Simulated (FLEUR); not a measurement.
# CrCuO2: parallel and opposed starts

Aim: find out whether CrCuO2 carries moments, and which collinear order costs least.

Program: FLEUR MaX-R8.1. Level of theory: PBE with U = 3.5 eV on Cr d and U = 6 eV on Cu d; all-electron FLAPW, Dirac cores, scalar-relativistic bands. Results are calculated unless marked as measured.

## (1) The structure

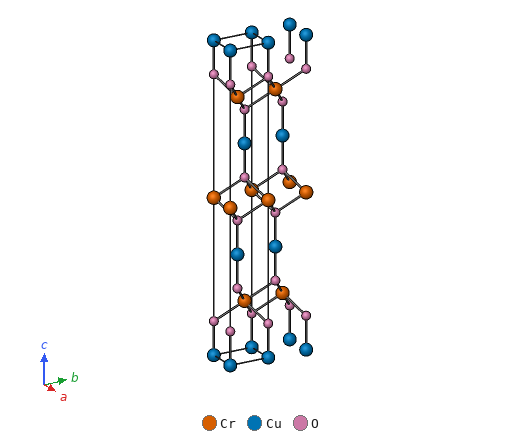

The cell as given, slightly off an axis (chromium orange, copper blue, oxygen pink). 1×2×1 cells are drawn. This picture shows the conventional cell, with its axes. Some periodic images of atoms are drawn too.

Structure file:

```xyz
4
Lattice="1.4867 0.8583 5.7000 -1.4867 0.8583 5.7000 0.0000 -1.7167 5.7000" Properties=species:S:1:pos:R:3 pbc="T T T"
Cr    0.0000    0.0000    8.5500
Cu    0.0000    0.0000    0.0000
O     0.0000    0.0000    1.8454
O     0.0000    0.0000   15.2546
```

## (2) Start 1: ferro ++

The parallel start comes first: it shows whether parallel moments hold. A Hubbard U acts on the open shell, since semilocal functionals spread its electrons too much.

inpgen writes inp.xml from crystal.txt; cutoffs, mixing, functional, smearing and local orbitals are then set in the file. The k list default-1 (kpts.xml, not shown) is a Γ-centred 10×10×10 mesh; where the ranks do not divide the number of points, some are split in two of half the weight. The seed on Cu dies away in this run, so the pattern is judged on the other seeded atoms.

Input file inp.xml:

```
<?xml version="1.0" encoding="UTF-8" standalone="no"?>
<fleurInput fleurInputVersion="0.39">
   <comment>
      CrCuO2
   </comment>
   <calculationSetup>
      <cutoffs Kmax="4.4" Gmax="13.2" GmaxXC="13.2" numbands="0"/>
      <scfLoop itmax="120" minDistance="0.0001" maxIterBroyd="15" imix="Anderson" alpha="0.05" precondParam="0.0" spinf="2.0" sdNocoIR="T"/>
      <coreElectrons ctail="T" frcor="F" kcrel="0" coretail_lmax="0"/>
      <xcFunctional name="pbe" relativisticCorrections="F"/>
      <magnetism jspins="2"/>
      <soc l_soc="F" theta="0.0" phi="0.0" spav="F"/>
      <expertModes spex="0" secvar="F"/>
      <geometryOptimization l_f="F" forcealpha="1.0" forcemix="BFGS" epsdisp="0.00001" epsforce="0.00001"/>
      <ldaU l_linMix="F" mixParam="0.05" spinf="1.0"/>
   </calculationSetup>
   <cell>
      <bzIntegration valenceElectrons="37.0" mode="hist" fermiSmearingEnergy="0.00183747">
         <kPointListSelection listName="default-1"/>
         <xi:include xmlns:xi="http://www.w3.org/2001/XInclude" href="kpts.xml"> </xi:include>
      </bzIntegration>
      <xi:include xmlns:xi="http://www.w3.org/2001/XInclude" href="sym.xml"> </xi:include>
      <bulkLattice scale="1.0">
         <bravaisMatrix>
            <row-1>    2.8094558294428196     1.6220400793972072    10.7714389102200006</row-1>
            <row-2>   -2.8094558294428196     1.6220400793972072    10.7714389102200006</row-2>
            <row-3>    0.0000000000000000    -3.2440801587944144    10.7714389102200006</row-3>
         </bravaisMatrix>
      </bulkLattice>
   </cell>
   <atomSpecies>
      <species name="Chromium (3.000" element="Cr" atomicNumber="24">
         <mtSphere radius="2.44" gridPoints="807" logIncrement="0.015"/>
         <atomicCutoffs lmax="10" lnonsphr="8"/>
         <electronConfig flipSpins="F">
            <coreConfig>(1s1/2) (2s1/2) (2p1/2) (2p3/2)</coreConfig>
            <valenceConfig>(3s1/2) (3p1/2) (3p3/2) (4s1/2) (3d3/2) (3d5/2)</valenceConfig>
            <stateOccupation state="(4s1/2)" spinUp="0.5" spinDown="0.5"/>
            <stateOccupation state="(3d3/2)" spinUp="1.0" spinDown="1.0"/>
            <stateOccupation state="(3d5/2)" spinUp="3.0" spinDown="0.0"/>
         </electronConfig>
         <energyParameters s="4" p="4" d="3" f="4"/>
         <ldaU l="2" U="3.5" J="0.0" l_amf="F"/>
         <lo type="SCLO" l="0" n="3" eDeriv="0"/>
         <lo type="SCLO" l="1" n="3" eDeriv="0"/>
      </species>
      <species name="Copper (Cu1.001" element="Cu" atomicNumber="29">
         <mtSphere radius="2.17" gridPoints="717" logIncrement="0.017"/>
         <atomicCutoffs lmax="8" lnonsphr="6"/>
         <electronConfig flipSpins="F">
            <coreConfig>(1s1/2) (2s1/2) (2p1/2) (2p3/2) (3s1/2) (3p1/2) (3p3/2)</coreConfig>
            <valenceConfig>(4s1/2) (3d3/2) (3d5/2)</valenceConfig>
            <stateOccupation state="(4s1/2)" spinUp="1.0" spinDown="0.0"/>
         </electronConfig>
         <energyParameters s="4" p="4" d="3" f="4"/>
         <ldaU l="2" U="6.0" J="0.0" l_amf="F"/>
      </species>
      <species name="Oxygen (O)" element="O" atomicNumber="8">
         <mtSphere radius="1.23" gridPoints="407" logIncrement="0.026"/>
         <atomicCutoffs lmax="6" lnonsphr="4"/>
         <electronConfig flipSpins="F">
            <coreConfig>(1s1/2)</coreConfig>
            <valenceConfig>(2s1/2) (2p1/2) (2p3/2)</valenceConfig>
            <stateOccupation state="(2p1/2)" spinUp="0.666667" spinDown="0.666667"/>
            <stateOccupation state="(2p3/2)" spinUp="1.333333" spinDown="1.333333"/>
         </electronConfig>
         <energyParameters s="2" p="2" d="3" f="4"/>
      </species>
   </atomSpecies>
   <atomGroups>
      <atomGroup species="Chromium (3.000">
         <relPos label="                   1">1.000/2.000 1.000/2.000 1.000/2.000</relPos>
         <force calculate="T" relaxXYZ="TTT"/>
      </atomGroup>
      <atomGroup species="Copper (Cu1.001">
         <relPos label="                   2">.0000000000 .0000000000 .0000000000</relPos>
         <force calculate="T" relaxXYZ="TTT"/>
      </atomGroup>
      <atomGroup species="Oxygen (O)">
         <relPos label="                   3">.1079200000 .1079200000 .1079200000</relPos>
         <relPos label="                   4">-.1079200000 -.1079200000 -.1079200000</relPos>
         <force calculate="T" relaxXYZ="TTT"/>
      </atomGroup>
   </atomGroups>
   <output dos="F" band="F" slice="F">
      <bandDOS minEnergy="-.5*Htr" maxEnergy="0.5*Htr" sigma="0.015" storeEVData="T"/>
      <plotting iplot="0" polar="F">
         <plot TwoD="T" vec1="  1.0  0.0  0.0" vec2="  0.0  1.0  0.0" vec3="  0.0  0.0  1.0" zero="  0.0  0.0  0.0" file="plot"/>
      </plotting>
      <moessbauerParams electricFieldGradient="F" isomerShift="F" coreHyperfine="F" valenceHyperfine="F"/>
   </output>
</fleurInput>
```

Input file crystal.txt:

```
CrCuO2
&input film=F cartesian=F /
1.48670000000  0.85834664520  5.70000000000
-1.48670000000  0.85834664520  5.70000000000
0.00000000000  -1.71669329040  5.70000000000
1.8897261246
1.0 1.0 1.0

4
24 0.50000000000  0.50000000000  0.50000000000 : 3.000
29 0.00000000000  0.00000000000  0.00000000000 : 1.001
8 0.10792000000  0.10792000000  0.10792000000
8 0.89208000000  0.89208000000  0.89208000000

&kpt div1=10 div2=10 div3=10 gamma=T /
```

Run with:

```sh
$ OMP_NUM_THREADS=1 inpgen -f crystal.txt > inpgen.log  # inp.xml is then edited as shown
$ OMP_NUM_THREADS=1 mpirun -n 4 fleur_MPI > fleur.log
```

Output:

```text
Welcome to FLEUR        (www.flapw.de)
      MaX-Release 8.1          (www.max-centre.eu)

 ========== k-point set info ==========
 Selected k-point list: default-1
 k-point list type: mesh
 10 x 10 x 10
 Number of k points: 116

 ------------Calculation Setup---------------------------
 Number of MPI-tasks      :            4
 Number of PE/node        :            4
 Number of OMP-threads    :            1
 k-points in parallel     :            4
 pe's per k-point         :            1
 No of k-point loops      :           29
 Eigenvalue solver        :       lapack
 Number of basis functions:          458
 Approximate size of matrices (H+S) per k-point:         0.003 GB
 --------------------------------------------------------
 no density matrix found ... skipping LDA+U
 Reset of history
 Iteration:     1   Distance:      43.02814743 me/bohr^3
 Iteration:     2   Distance:      33.35295395 me/bohr^3
 Iteration:     3   Distance:      28.96148274 me/bohr^3
 Iteration:     4   Distance:      15.73117673 me/bohr^3
 Iteration:     5   Distance:      18.11891563 me/bohr^3
 Iteration:     6   Distance:       4.32769490 me/bohr^3
 Iteration:     7   Distance:       3.71727112 me/bohr^3
 Iteration:     8   Distance:       1.83653488 me/bohr^3
 Iteration:     9   Distance:       1.65562488 me/bohr^3
 Iteration:    10   Distance:       1.24076948 me/bohr^3
 Iteration:    11   Distance:       0.67499553 me/bohr^3
 Iteration:    12   Distance:       0.63473397 me/bohr^3
 Iteration:    13   Distance:       0.34695373 me/bohr^3
 Iteration:    14   Distance:       0.19850066 me/bohr^3
 Iteration:    15   Distance:       0.08246986 me/bohr^3
 Iteration:    16   Distance:       0.04522945 me/bohr^3
 Iteration:    17   Distance:       0.04351493 me/bohr^3
 Iteration:    18   Distance:       0.03396128 me/bohr^3
 Iteration:    19   Distance:       0.01434514 me/bohr^3
 Iteration:    20   Distance:       0.00787285 me/bohr^3
 Iteration:    21   Distance:       0.00699106 me/bohr^3
 Iteration:    22   Distance:       0.00471216 me/bohr^3
 Iteration:    23   Distance:       0.00094306 me/bohr^3
 Iteration:    24   Distance:       0.00047847 me/bohr^3
 Iteration:    25   Distance:       0.00034581 me/bohr^3
 Iteration:    26   Distance:       0.00006450 me/bohr^3

 ********************************************************************
 Run finished successfully
 Stop message:
   all done
 ********************************************************************

--- out.xml (last complete iteration) ---
<iteration numberForCurrentRun="   26" overallNumber="   26">
         [... left out ...]
         <bandgap value="2.0326074820" units="eV"/>
         <sumValenceSingleParticleEnergies value="-10.7432314664" units="Htr"/>
         <FermiEnergy value="0.2575028653" units="Htr"/>
         <valenceDensity>
            <mtCharges spin="1">
               <mtCharge atomType="1" total="8.0480104" s="1.1791077" p="3.2599877" d="3.4817160" f="0.0883224"/>
               <mtCharge atomType="2" total="4.9481886" s="0.1762444" p="0.1196684" d="4.6265581" f="0.0179167"/>
               <mtCharge atomType="3" total="1.9039585" s="0.5903659" p="1.3105768" d="0.0026658" f="0.0002999"/>
            </mtCharges>
            <mtCharges spin="2">
               <mtCharge atomType="1" total="5.1170926" s="1.1524329" p="3.2376446" d="0.6012797" f="0.0852487"/>
               <mtCharge atomType="2" total="4.9350007" s="0.1647486" p="0.1150773" d="4.6301278" f="0.0173932"/>
               <mtCharge atomType="3" total="1.9212966" s="0.5923628" p="1.3272858" d="0.0014598" f="0.0001565"/>
            </mtCharges>
            <spinDependentCharge spin="1" total="20.0000000" interstitial="3.1958841" mtSpheres="16.8041159"/>
            <spinDependentCharge spin="2" total="17.0000000" interstitial="3.1053135" mtSpheres="13.8946865"/>
            <totalCharge value="37.0000000000"/>
         </valenceDensity>
         [... left out ...]
         <allElectronCharges>
            <spinDependentCharge spin="1" total="36.0000000" interstitial="3.2001595" mtSpheres="32.7998405"/>
            <spinDependentCharge spin="2" total="33.0000000" interstitial="3.1095811" mtSpheres="29.8904188"/>
            <totalCharge value="68.9999999766"/>
         </allElectronCharges>
         <magneticMomentsInMTSpheres units="muBohr">
            <globalMagMoment atomType="1" vec="0.00000   0.00000   2.93092"/>
            <localMagMoment atomType="1" vec="0.00000   0.00000   2.93092"/>
            <globalMagMoment atomType="2" vec="0.00000   0.00000   0.01318"/>
            <localMagMoment atomType="2" vec="0.00000   0.00000   0.01318"/>
            <globalMagMoment atomType="3" vec="0.00000   0.00000  -0.01734"/>
            <localMagMoment atomType="3" vec="0.00000   0.00000  -0.01734"/>
         </magneticMomentsInMTSpheres>
         <moessbauerParams unitsHFF="kG" unitsIS="e/bohr^3" unitsEFG="Htr/bohr^2">
         </moessbauerParams>
         <totalEnergy value="    -2856.2794211312" units="Htr">
            <sumOfEigenvalues value="    -1632.4886802097">
               <coreElectrons value="-1621.7454487432"/>
               <valenceElectrons value="-10.7432314664"/>
            </sumOfEigenvalues>
            <densityCoulombPotentialIntegral value="-4355.0378948946"/>
            <densityEffectivePotentialIntegral value="-4528.3738444167"/>
            <chargeDenXCDenIntegral value="-133.6526236993"/>
            <FockExchangeEnergyValence value="0.0000000000"/>
            <FockExchangeEnergyCore value="0.0000000000"/>
            <atomTypeDependentContributions atomType="1">
               <electronNucleiInteractionDifferentMTs value="1251.9762627003"/>
               <MadelungTerm value="-6.9382248524"/>
            </atomTypeDependentContributions>
            <atomTypeDependentContributions atomType="2">
               <electronNucleiInteractionDifferentMTs value="1989.6861427582"/>
               <MadelungTerm value="-11.3971041985"/>
            </atomTypeDependentContributions>
            <atomTypeDependentContributions atomType="3">
               <electronNucleiInteractionDifferentMTs value="168.3904003607"/>
               <MadelungTerm value="-13.7452463294"/>
            </atomTypeDependentContributions>
            <dftUCorrection value="-1.1403670079"/>
            <tkbTimesEntropy value="0.0000000000"/>
            <freeEnergy value="-2856.2794211312"/>
            <extrapolationTo0K value="-2856.2794211312"/>
         </totalEnergy>
         <ldaUDensityMatrix>
            <densityMatrixFor spin="1" atomType="1" uIndex="1" l="2" U="3.50000000" J="0.00000000">
               (+0.71717,+0.00000) (+0.00000,+0.00000) (+0.00000,+0.00000) (+0.00000,-0.30626) (+0.00000,+0.00000)
               (+0.00000,+0.00000) (+0.54940,+0.00000) (+0.00000,+0.00000) (+0.00000,+0.00000) (+0.00000,+0.30626)
               (+0.00000,+0.00000) (+0.00000,+0.00000) (+0.94859,+0.00000) (+0.00000,+0.00000) (+0.00000,+0.00000)
               (+0.00000,+0.30626) (+0.00000,+0.00000) (+0.00000,+0.00000) (+0.54940,+0.00000) (+0.00000,+0.00000)
               (+0.00000,+0.00000) (+0.00000,-0.30626) (+0.00000,+0.00000) (+0.00000,+0.00000) (+0.71717,+0.00000)
            </densityMatrixFor>
            <densityMatrixFor spin="1" atomType="2" uIndex="2" l="2" U="6.00000000" J="0.00000000">
               (+0.93704,+0.00000) (+0.00000,+0.00000) (+0.00000,+0.00000) (+0.00000,+0.00071) (+0.00000,+0.00000)
               (+0.00000,+0.00000) (+0.95115,+0.00000) (+0.00000,+0.00000) (+0.00000,+0.00000) (+0.00000,-0.00071)
               (+0.00000,+0.00000) (+0.00000,+0.00000) (+0.85018,+0.00000) (+0.00000,+0.00000) (+0.00000,+0.00000)
               (+0.00000,-0.00071) (+0.00000,+0.00000) (+0.00000,+0.00000) (+0.95115,+0.00000) (+0.00000,+0.00000)
               (+0.00000,+0.00000) (+0.00000,+0.00071) (+0.00000,+0.00000) (+0.00000,+0.00000) (+0.93704,+0.00000)
            </densityMatrixFor>
            <densityMatrixFor spin="2" atomType="1" uIndex="1" l="2" U="3.50000000" J="0.00000000">
               (+0.12504,+0.00000) (+0.00000,+0.00000) (+0.00000,+0.00000) (+0.00000,+0.08521) (+0.00000,+0.00000)
               (+0.00000,+0.00000) (+0.15410,+0.00000) (+0.00000,+0.00000) (+0.00000,+0.00000) (+0.00000,-0.08521)
               (+0.00000,+0.00000) (+0.00000,+0.00000) (+0.04300,+0.00000) (+0.00000,+0.00000) (+0.00000,+0.00000)
               (+0.00000,-0.08521) (+0.00000,+0.00000) (+0.00000,+0.00000) (+0.15410,+0.00000) (+0.00000,+0.00000)
               (+0.00000,+0.00000) (+0.00000,+0.08521) (+0.00000,+0.00000) (+0.00000,+0.00000) (+0.12504,+0.00000)
            </densityMatrixFor>
            <densityMatrixFor spin="2" atomType="2" uIndex="2" l="2" U="6.00000000" J="0.00000000">
               (+0.93732,+0.00000) (+0.00000,+0.00000) (+0.00000,+0.00000) (+0.00000,+0.00003) (+0.00000,+0.00000)
               (+0.00000,+0.00000) (+0.95369,+0.00000) (+0.00000,+0.00000) (+0.00000,+0.00000) (+0.00000,-0.00003)
               (+0.00000,+0.00000) (+0.00000,+0.00000) (+0.84810,+0.00000) (+0.00000,+0.00000) (+0.00000,+0.00000)
               (+0.00000,-0.00003) (+0.00000,+0.00000) (+0.00000,+0.00000) (+0.95369,+0.00000) (+0.00000,+0.00000)
               (+0.00000,+0.00000) (+0.00000,+0.00003) (+0.00000,+0.00000) (+0.00000,+0.00000) (+0.93732,+0.00000)
            </densityMatrixFor>
         </ldaUDensityMatrix>
         <ldaUDensityMatrixConvergence>
            <distance spin="1" distance="0.000002"/>
            <distance spin="2" distance="0.000001"/>
         </ldaUDensityMatrixConvergence>
         <densityConvergence units="me/bohr^3">
            <chargeDensity spin="1" distance="0.0000441525"/>
            <chargeDensity spin="2" distance="0.0000468091"/>
            <overallChargeDensity distance="0.0000641921"/>
            <spinDensity distance="0.0000645015"/>
         </densityConvergence>
      </iteration>
```

Elapsed: 89 s, on 4 MPI ranks of Intel Xeon 6975P-C (Granite Rapids), shared host; peak memory 0.38 GiB.

Spin moment in the muffin-tin sphere by atom:

| atom | spin moment in the muffin-tin sphere (μB) |
| --- | --- |
| Cr1 | 2.93 |
| Cu2 | 0.01 |
| O3 | -0.02 |
| O4 | -0.02 |

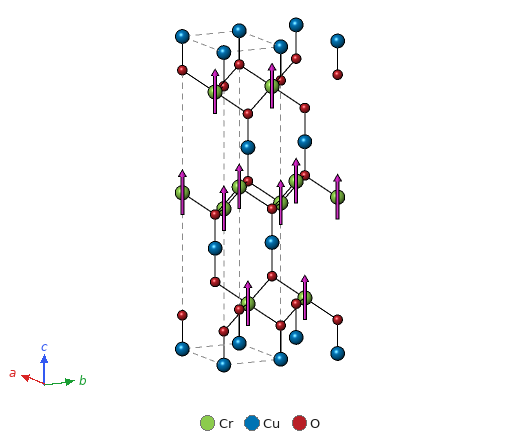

Spin moment in the muffin-tin sphere as arrows, the longest 2.93 μB. Up and down stand for the sign. Arrows give size and sign along the axis of quantisation, drawn up and down the page. 1×2×1 conventional cells are drawn. Some periodic images of atoms are drawn too.

Numbers from this step:

```yaml
free_energy: -77723.3226 eV
program_s_band_gap_on_this_mesh_in_a_metal_only_a_level_spacing: 2.033 eV
net_moment: 3 μB
final_state: ferromagnetic
```

After 26 cycles the largest moment stands at 2.93 μB.

(Part 1 of 5 ends here.)

[Logs and program files are shortened in this print: banners, set-up blocks, solver, clock and traceback lines can be left out without a mark of their own.]

[Logs are printed without paths, hosts, clocks, repeated set-up lines and the standing remarks that a program may print on its own settings, such as how far it seeks lower states.]

[Hosts, paths, dates, database ids (printed as entryN), source tags and the programs' standing remarks are cut or masked in the printed files.]

[Where a cell is said to come from a database of computed structures, the database is the Materials Project.]
